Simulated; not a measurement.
## Run report: TiO2, geometry relaxation (part 1 of 2)

- system: TiO2 (P4₂/mnm, 6 atoms in the cell)
- method: DFT, PBE, plane waves, PAW, no spin polarisation

The structure derives from a Materials Project entry.

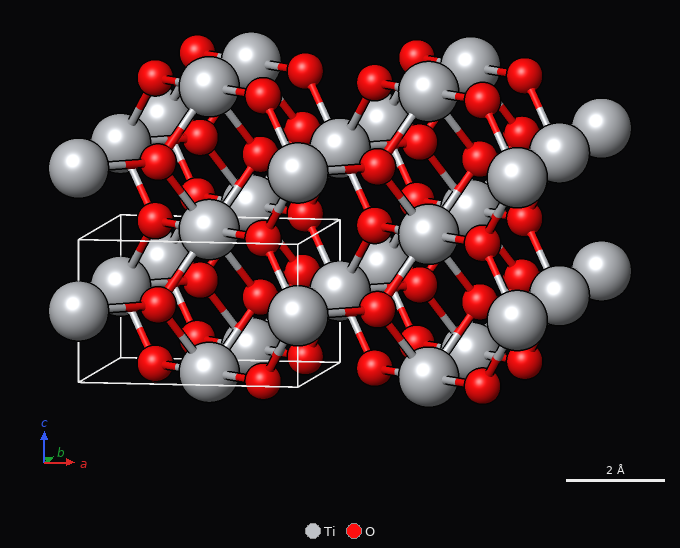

Figure 1. The starting structure (ball-and-stick view of the cell of the calculation, repeated 2 × 2 × 2, seen slightly off an axis). An atom can appear more than once, as a periodic image. Near neighbours in the periodic cell (some may lie outside the picture): Ti has 6 O at 1.95 to 1.98 Å; O has 3 Ti at 1.95 to 1.98 Å.

## Key numbers

```csv
quantity,value
outcome,converged
space group (tolerance 0.01 Å),P4₂/mnm (136)
electrons treated,48
free energy,−7277.3052 eV
Fermi energy,9.691 eV
gap on the k-point mesh,1.86 eV
pressure,0.01 GPa
final volume,63.90 Å³
largest force (length of the vector) at the end,under 0.001 eV/Å
final cell,"a = 4.643 Å, b = 4.643 Å, c = 2.964 Å, α = 90.00°, β = 90.00°, γ = 90.00°"
hardware,"8 threads of Intel Xeon (Granite Rapids), 32 GiB of memory available, shared host"
wall time,4.9 s (CPU time 32 s)
peak memory,0.54 GiB
```

## Notes

Settings chosen away from the usual ones: basis.xc_grid set to 1.

## Input file
```yaml
crystal:
  lattice:
    - [4.59983732, 0.0, 0.0]
    - [0.0, 4.59983732, 0.0]
    - [0.0, 0.0, 2.95921356]
  atoms:
    - { symbol: Ti, position: [0.5, 0.5, 0.0] }
    - { symbol: Ti, position: [0.0, 0.0, 0.5] }
    - { symbol: O, position: [0.69567868, 0.69567868, 0.5] }
    - { symbol: O, position: [0.80432132, 0.19567868, 0.0] }
    - { symbol: O, position: [0.19567868, 0.80432132, 0.0] }
    - { symbol: O, position: [0.30432132, 0.30432132, 0.5] }
basis:
  ecutwfc: 420
  xc_grid: 1
kpoints:
  mp_grid: { grid: [6, 6, 10] }
hamiltonian:
  xc: pbe
scf:
  occupations: { method: gaussian, width: 0.02 }
output:
  forces: true
  eigenvalues: true
  stress: true
relax:
  adjacent_minimum: "off"
  f_tol: 0.005
  max_steps: 80
  cell: { stress_tol: 0.05 }
```

Launched with:
```bash
dft run input.yaml --threads 8 --pin off --max-ram 28672MiB --backend cpu --events-out ev --progress --plain --runs-dir out
```

## The program's output
```
Engine: dft, x86_64-unknown-linux-gnu
Pseudopotentials: kind: paw
Pseudopotential: Ti, paw, valence charge 12, recommended cutoff 420 eV (normal), Ti.paw
Pseudopotential: O, paw, valence charge 6, recommended cutoff 420 eV (normal), O.paw
Functional definition: PBE
  parameter kappa = 0.804
  parameter beta = 0.06672455060314922
  exchange = pbe_x(kappa = kappa, mu = beta*pi^2/3)
  correlation = pbe_c(beta = beta)
Crystal: 6 atoms, lattice volume = 62.613 Å³
Basis set: ecut = 420 eV, 1217 PW (Γ)
Bands: 30, of which v1, the nominal top of the filled ones, is band 24 counted from 1 (23 counted from 0)
Symmetry: 16 space group operations
Space group: P42/mnm (ITA 136), of the structure as read, at distance tolerance 4.0e-5 Å
k-points: 60 of 360
Non-local potential: Ti, projectors of the file, l = 0: 3, l = 1: 2, l = 2: 3, l = 3: 1
Non-local potential: O, projectors of the file, l = 0: 2, l = 1: 2, l = 2: 1
PAW form: soft (Blöchl's): semilocal exchange-correlation on the pseudo side does not see the compensation charge
PAW one-centre angular grid: Ti, 590 points (default); XC on 64 Gauss nodes
PAW one-centre angular grid: O, 110 points (default); XC on 64 Gauss nodes
Initial density: superposition of atomic densities (neutral atoms: chi_scale 0, normalization atom), corrected by the library's trained network
Initial wavefunctions: pseudopotential atomic-orbital guess
Functional: x = pbe(κ = 0.804, μ = 0.2195149727645171), c = pbe(β = 0.06672455060314922)
SCF iter   1: F=—  HF=-7277.286481 eV  |F-HF|=—  |Δ(HF+E_count)|=         —  Δρ=2.14e-3  dr2=1.76e-3  ethr=1.77e-3  ⟨swp⟩=5.7  Hψ=7382  notcnv=0
preconditioner: auto → Resta (q_TF=auto, 2.610 Å⁻¹)  ε∞=9.0  [insulator: Δε(μ)=1.845 eV  Ē_g=9.401 eV  σ=0.020 eV  W_gap=1.00  n_scr=18 (ndim 8)  ℏωp=26.5 eV  f_vac=0.019  D(μ)=0.00/eV (n_scr^D=0)  ε∞_Penn≈9.0]
SCF iter   2: F=—  HF=-7277.287203 eV  |F-HF|=—  |Δ(HF+E_count)|=   7.22e-4  Δρ=1.29e-3  dr2=5.48e-4  ethr=3.67e-6  ⟨swp⟩=2.5  Hψ=3532  notcnv=0  defer=86
SCF iter   3: F=—  HF=-7277.287443 eV  |F-HF|=—  |Δ(HF+E_count)|=   2.40e-4  Δρ=6.36e-4  dr2=1.44e-4  ethr=1.14e-6  ⟨swp⟩=2.0  Hψ=2693  notcnv=0  defer=86
SCF iter   4: F=—  HF=-7277.287585 eV  |F-HF|=—  |Δ(HF+E_count)|=   1.43e-4  Δρ=2.32e-4  dr2=2.44e-5  ethr=3.01e-7  ⟨swp⟩=2.6  Hψ=2683  notcnv=0  defer=86
SCF iter   5: F=—  HF=-7277.287608 eV  |F-HF|=—  |Δ(HF+E_count)|=   2.27e-5  Δρ=4.73e-5  dr2=1.44e-6  ethr=5.08e-8  ⟨swp⟩=2.1  Hψ=2493  notcnv=0  defer=86
SCF iter   6: F=-7277.287609 eV  HF=-7277.287609 eV  |F-HF|=2.55e-8  |Δ(HF+E_count)|=   6.46e-7  Δρ=7.96e-6  dr2=6.35e-8  ethr=2.08e-10  ⟨swp⟩=6.0  Hψ=7962  notcnv=0
SCF 1 converged in 6 iterations: F = -7277.287609 eV  dr2 = 6.35e-8
  greatest PAW one-centre occupation: 0.999 electrons in one spin orbital (limit 2), on the Ti atom at site 1 (counted from 0), in its partial waves of l = 0
relax step   1: F+E_penalty+E_count = -7277.28760882 eV  Δ(F+E_penalty+E_count) = +0.000e0 eV  max|allowed force component| = 2.873e-3 eV/Å  Δτ_max = 0.0000 Å  P = +4.246 GPa  Ω = 62.613 Å³  (6 SCF iters, dr2 threshold 1.00e-7 eV, accepted)
Crystal: 6 atoms, lattice volume = 63.448 Å³
Basis set: ecut = 420 eV, 1241 PW (Γ)
Initial density: handed on by an earlier stage of this run
Initial wavefunctions: those handed on with the density
iter 1 solved again at ethr=8.34e-6 eV; its pass at ethr=3.10e-3 eV (dr2=4.00e-3 eV) is discarded
SCF iter   1: F=—  HF=-7277.299202 eV  |F-HF|=—  |Δ(HF+E_count)|=         —  Δρ=2.78e-3  dr2=4.22e-3  ethr=8.34e-6  ⟨swp⟩=1.0  Hψ=9679  notcnv=0
preconditioner: auto → Resta (q_TF=auto, 2.604 Å⁻¹)  ε∞=9.0  [insulator: Δε(μ)=1.817 eV  Ē_g=9.320 eV  σ=0.020 eV  W_gap=1.00  n_scr=18 (ndim 8)  ℏωp=26.4 eV  f_vac=0.025  D(μ)=0.00/eV (n_scr^D=0)  ε∞_Penn≈9.0]
SCF iter   2: F=—  HF=-7277.298526 eV  |F-HF|=—  |Δ(HF+E_count)|=   6.75e-4  Δρ=1.42e-3  dr2=1.34e-3  ethr=8.34e-6  ⟨swp⟩=2.0  Hψ=3120  notcnv=0
SCF iter   3: F=—  HF=-7277.298345 eV  |F-HF|=—  |Δ(HF+E_count)|=   1.82e-4  Δρ=5.18e-4  dr2=2.07e-4  ethr=2.79e-6  ⟨swp⟩=2.0  Hψ=2847  notcnv=0
SCF iter   4: F=—  HF=-7277.298338 eV  |F-HF|=—  |Δ(HF+E_count)|=   6.86e-6  Δρ=1.63e-4  dr2=2.41e-5  ethr=4.31e-7  ⟨swp⟩=2.5  Hψ=2721  notcnv=0
SCF iter   5: F=—  HF=-7277.298347 eV  |F-HF|=—  |Δ(HF+E_count)|=   8.87e-6  Δρ=3.47e-5  dr2=8.52e-7  ethr=5.01e-8  ⟨swp⟩=2.0  Hψ=2634  notcnv=0
SCF iter   6: F=-7277.298348 eV  HF=-7277.298348 eV  |F-HF|=2.19e-8  |Δ(HF+E_count)|=   9.80e-7  Δρ=8.05e-6  dr2=5.35e-8  ethr=1.25e-9  ⟨swp⟩=5.0  Hψ=7076  notcnv=0
SCF 2 converged in 6 iterations: F = -7277.298348 eV  dr2 = 5.35e-8
relax step   2: F+E_penalty+E_count = -7277.29834762 eV  Δ(F+E_penalty+E_count) = -1.074e-2 eV  max|allowed force component| = 4.901e-2 eV/Å  Δτ_max = 0.0002 Å  P = +1.116 GPa  Ω = 63.448 Å³  energy of the carried Pulay correction = -3.823e-3 eV  (6 SCF iters, dr2 threshold 6.00e-7 eV, accepted)
Crystal: 6 atoms, lattice volume = 63.810 Å³
iter 1 solved again at ethr=1.72e-6 eV; its pass at ethr=3.10e-3 eV (dr2=8.25e-4 eV) is discarded
SCF iter   1: F=—  HF=-7277.298757 eV  |F-HF|=—  |Δ(HF+E_count)|=         —  Δρ=1.16e-3  dr2=7.47e-4  ethr=1.72e-6  ⟨swp⟩=2.3  Hψ=9664  notcnv=0
preconditioner: auto → Resta (q_TF=auto, 2.602 Å⁻¹)  ε∞=9.0  [insulator: Δε(μ)=1.834 eV  Ē_g=9.297 eV  σ=0.020 eV  W_gap=1.00  n_scr=18 (ndim 8)  ℏωp=26.3 eV  f_vac=0.025  D(μ)=0.00/eV (n_scr^D=0)  ε∞_Penn≈9.0]
SCF iter   2: F=—  HF=-7277.298644 eV  |F-HF|=—  |Δ(HF+E_count)|=   1.13e-4  Δρ=6.12e-4  dr2=2.37e-4  ethr=1.56e-6  ⟨swp⟩=2.0  Hψ=2760  notcnv=0
SCF iter   3: F=—  HF=-7277.298611 eV  |F-HF|=—  |Δ(HF+E_count)|=   3.25e-5  Δρ=2.54e-4  dr2=4.15e-5  ethr=4.93e-7  ⟨swp⟩=2.0  Hψ=2256  notcnv=0
SCF iter   4: F=—  HF=-7277.298610 eV  |F-HF|=—  |Δ(HF+E_count)|=   1.12e-6  Δρ=7.42e-5  dr2=3.85e-6  ethr=8.64e-8  ⟨swp⟩=2.8  Hψ=2876  notcnv=0
SCF iter   5: F=-7277.298612 eV  HF=-7277.298612 eV  |F-HF|=1.95e-7  |Δ(HF+E_count)|=   1.61e-6  Δρ=1.62e-5  dr2=1.99e-7  ethr=1.25e-9  ⟨swp⟩=3.0  Hψ=6344  notcnv=0
SCF 3 converged in 5 iterations: F = -7277.298612 eV  dr2 = 1.99e-7
relax step   3: F+E_penalty+E_count = -7277.29861198 eV  Δ(F+E_penalty+E_count) = -2.644e-4 eV  max|allowed force component| = 2.759e-2 eV/Å  Δτ_max = 0.0030 Å  P = -0.081 GPa  Ω = 63.810 Å³  energy of the carried Pulay correction = -5.462e-3 eV  (5 SCF iters, dr2 threshold 6.00e-7 eV, accepted)
Crystal: 6 atoms, lattice volume = 63.843 Å³
iter 1 solved again at ethr=2.09e-7 eV; its pass at ethr=3.10e-3 eV (dr2=1.00e-4 eV) is discarded
SCF iter   1: F=—  HF=-7277.298808 eV  |F-HF|=—  |Δ(HF+E_count)|=         —  Δρ=4.22e-4  dr2=1.16e-4  ethr=2.09e-7  ⟨swp⟩=2.0  Hψ=9470  notcnv=0
preconditioner: auto → Resta (q_TF=auto, 2.602 Å⁻¹)  ε∞=9.0  [insulator: Δε(μ)=1.851 eV  Ē_g=9.304 eV  σ=0.020 eV  W_gap=1.00  n_scr=18 (ndim 8)  ℏωp=26.3 eV  f_vac=0.024  D(μ)=0.00/eV (n_scr^D=0)  ε∞_Penn≈9.0]
SCF iter   2: F=—  HF=-7277.298783 eV  |F-HF|=—  |Δ(HF+E_count)|=   2.56e-5  Δρ=2.42e-4  dr2=3.56e-5  ethr=2.09e-7  ⟨swp⟩=2.3  Hψ=2529  notcnv=0
SCF iter   3: F=—  HF=-7277.298775 eV  |F-HF|=—  |Δ(HF+E_count)|=   7.98e-6  Δρ=1.49e-4  dr2=1.55e-5  ethr=7.41e-8  ⟨swp⟩=2.1  Hψ=2582  notcnv=0
SCF iter   4: F=-7277.298771 eV  HF=-7277.298771 eV  |F-HF|=5.88e-8  |Δ(HF+E_count)|=   3.48e-6  Δρ=2.67e-5  dr2=2.22e-7  ethr=1.24e-9  ⟨swp⟩=3.1  Hψ=7298  notcnv=0
SCF 4 converged in 4 iterations: F = -7277.298771 eV  dr2 = 2.22e-7
  greatest PAW one-centre occupation: 0.999 electrons in one spin orbital (limit 2), on the Ti atom at site 0 (counted from 0), in its partial waves of l = 0
relax step   4: F+E_penalty+E_count = -7277.29877111 eV  Δ(F+E_penalty+E_count) = -1.591e-4 eV  max|allowed force component| = 5.490e-3 eV/Å  Δτ_max = 0.0018 Å  P = -0.059 GPa  Ω = 63.843 Å³  energy of the carried Pulay correction = -5.614e-3 eV  (4 SCF iters, dr2 threshold 5.95e-7 eV, accepted)
Crystal: 6 atoms, lattice volume = 63.841 Å³
iter 1 solved again at ethr=3.58e-8 eV; its pass at ethr=3.10e-3 eV (dr2=1.72e-5 eV) is discarded
SCF iter   1: F=—  HF=-7277.298832 eV  |F-HF|=—  |Δ(HF+E_count)|=         —  Δρ=1.71e-4  dr2=2.12e-5  ethr=3.58e-8  ⟨swp⟩=2.4  Hψ=9528  notcnv=0
preconditioner: auto → Resta (q_TF=auto, 2.602 Å⁻¹)  ε∞=9.0  [insulator: Δε(μ)=1.857 eV  Ē_g=9.308 eV  σ=0.020 eV  W_gap=1.00  n_scr=18 (ndim 8)  ℏωp=26.3 eV  f_vac=0.024  D(μ)=0.00/eV (n_scr^D=0)  ε∞_Penn≈9.0]
SCF iter   2: F=—  HF=-7277.298827 eV  |F-HF|=—  |Δ(HF+E_count)|=   4.90e-6  Δρ=9.94e-5  dr2=6.57e-6  ethr=3.58e-8  ⟨swp⟩=2.5  Hψ=2645  notcnv=0
SCF iter   3: F=—  HF=-7277.298826 eV  |F-HF|=—  |Δ(HF+E_count)|=   1.30e-6  Δρ=8.21e-5  dr2=4.64e-6  ethr=1.37e-8  ⟨swp⟩=2.0  Hψ=2757  notcnv=0
SCF iter   4: F=-7277.298825 eV  HF=-7277.298825 eV  |F-HF|=2.22e-8  |Δ(HF+E_count)|=   8.48e-7  Δρ=1.48e-5  dr2=8.98e-8  ethr=3.54e-10  ⟨swp⟩=3.2  Hψ=7004  notcnv=0
SCF 5 converged in 4 iterations: F = -7277.298825 eV  dr2 = 8.98e-8
relax step   5: F+E_penalty+E_count = -7277.29882511 eV  Δ(F+E_penalty+E_count) = -5.400e-5 eV  max|allowed force component| = 1.703e-3 eV/Å  Δτ_max = 0.0003 Å  P = +0.005 GPa  Ω = 63.841 Å³  energy of the carried Pulay correction = -5.611e-3 eV  (4 SCF iters, dr2 threshold 1.70e-7 eV, accepted)
Initial wavefunctions: pseudopotential atomic-orbital guess (no wavefunctions were taken with the density)
iter 1 solved again at ethr=1.63e-8 eV; its pass at ethr=3.10e-3 eV (dr2=7.81e-6 eV) is discarded
SCF iter   1: F=—  HF=-7277.305167 eV  |F-HF|=—  |Δ(HF+E_count)|=         —  Δρ=2.22e-4  dr2=4.20e-6  ethr=1.63e-8  ⟨swp⟩=3.1  Hψ=12067  notcnv=0
preconditioner: auto → Resta (q_TF=auto, 2.602 Å⁻¹)  ε∞=9.0  [insulator: Δε(μ)=1.859 eV  Ē_g=9.309 eV  σ=0.020 eV  W_gap=1.00  n_scr=18 (ndim 8)  ℏωp=26.3 eV  f_vac=0.024  D(μ)=0.00/eV (n_scr^D=0)  ε∞_Penn≈9.0]
SCF iter   2: F=—  HF=-7277.305221 eV  |F-HF|=—  |Δ(HF+E_count)|=   5.42e-5  Δρ=1.13e-4  dr2=2.12e-6  ethr=8.75e-9  ⟨swp⟩=2.0  Hψ=2760  notcnv=0
SCF iter   3: F=—  HF=-7277.305236 eV  |F-HF|=—  |Δ(HF+E_count)|=   1.51e-5  Δρ=5.77e-5  dr2=3.93e-7  ethr=4.41e-9  ⟨swp⟩=2.0  Hψ=2314  notcnv=0
SCF iter   4: F=—  HF=-7277.305240 eV  |F-HF|=—  |Δ(HF+E_count)|=   4.32e-6  Δρ=6.87e-6  dr2=1.15e-8  ethr=8.20e-10  ⟨swp⟩=2.0  Hψ=2760  notcnv=0
SCF iter   5: F=—  HF=-7277.305240 eV  |F-HF|=—  |Δ(HF+E_count)|=   2.08e-8  Δρ=1.28e-6  dr2=9.98e-10  ethr=2.40e-11  ⟨swp⟩=3.0  Hψ=3364  notcnv=0
SCF iter   6: F=—  HF=-7277.305240 eV  |F-HF|=—  |Δ(HF+E_count)|=   1.76e-9  Δρ=3.14e-7  dr2=8.39e-11  ethr=2.08e-12  ⟨swp⟩=2.0  Hψ=2505  notcnv=0
SCF iter   7: F=-7277.305240 eV  HF=-7277.305240 eV  |F-HF|=0.00e0  |Δ(HF+E_count)|=  7.09e-11  Δρ=5.95e-8  dr2=3.53e-12  ethr=1.00e-12  ⟨swp⟩=4.0  Hψ=5680  notcnv=0
SCF 6 converged in 7 iterations: F = -7277.305240 eV  dr2 = 3.53e-12
relax step   6: F+E_penalty+E_count = -7277.30524021 eV  Δ(F+E_penalty+E_count) = -6.415e-3 eV  max|allowed force component| = 1.588e-3 eV/Å  Δτ_max = 0.0000 Å  P = +0.182 GPa  Ω = 63.841 Å³  stress off target by 2.19e-1 GPa  SCF on the basis re-selected at this cell (its energy is not comparable with the rows above)  (7 SCF iters)
basis re-selected at this cell: Δ(F+E_penalty+E_count) = -6.415e-3 eV, ΔP = +0.177 GPa vs the last step (what re-selecting the basis moved, of the pressure what is left beyond the Pulay correction that the steps carried, after the strain that the cell walked since its last selection, with what the two solves' SCF thresholds leave and, on support functions, any second-order correction that the steps lacked; it is no measure of the basis error at this ecutwfc). This SCF's stress stands 2.19e-1 GPa from its target on what of the cell is left free (relax.cell.stress_tol is 5.00e-2 GPa) and its largest allowed force component is 1.59e-3 eV/Å (relax.f_tol is 5.00e-3 eV/Å): not within both, so this SCF does not close the relaxation
Crystal: 6 atoms, lattice volume = 63.902 Å³
iter 1 solved again at ethr=6.69e-8 eV; its pass at ethr=3.10e-3 eV (dr2=3.21e-5 eV) is discarded
SCF iter   1: F=—  HF=-7277.305015 eV  |F-HF|=—  |Δ(HF+E_count)|=         —  Δρ=2.33e-4  dr2=3.22e-5  ethr=6.69e-8  ⟨swp⟩=2.0  Hψ=9455  notcnv=0
preconditioner: auto → Resta (q_TF=auto, 2.601 Å⁻¹)  ε∞=9.0  [insulator: Δε(μ)=1.857 eV  Ē_g=9.303 eV  σ=0.020 eV  W_gap=1.00  n_scr=18 (ndim 8)  ℏωp=26.3 eV  f_vac=0.024  D(μ)=0.00/eV (n_scr^D=0)  ε∞_Penn≈9.0]
SCF iter   2: F=—  HF=-7277.305010 eV  |F-HF|=—  |Δ(HF+E_count)|=   5.00e-6  Δρ=1.29e-4  dr2=9.88e-6  ethr=6.69e-8  ⟨swp⟩=2.0  Hψ=2758  notcnv=0
SCF iter   3: F=—  HF=-7277.305008 eV  |F-HF|=—  |Δ(HF+E_count)|=   1.44e-6  Δρ=5.29e-5  dr2=1.76e-6  ethr=2.06e-8  ⟨swp⟩=2.1  Hψ=2310  notcnv=0
SCF iter   4: F=—  HF=-7277.305008 eV  |F-HF|=—  |Δ(HF+E_count)|=   1.80e-7  Δρ=1.39e-5  dr2=1.20e-7  ethr=3.67e-9  ⟨swp⟩=2.7  Hψ=2928  notcnv=0
SCF iter   5: F=-7277.305008 eV  HF=-7277.305008 eV  |F-HF|=5.55e-9  |Δ(HF+E_count)|=   4.24e-8  Δρ=2.83e-6  dr2=5.17e-9  ethr=2.49e-10  ⟨swp⟩=4.0  Hψ=5589  notcnv=0
SCF 7 converged in 5 iterations: F = -7277.305008 eV  dr2 = 5.17e-9
```
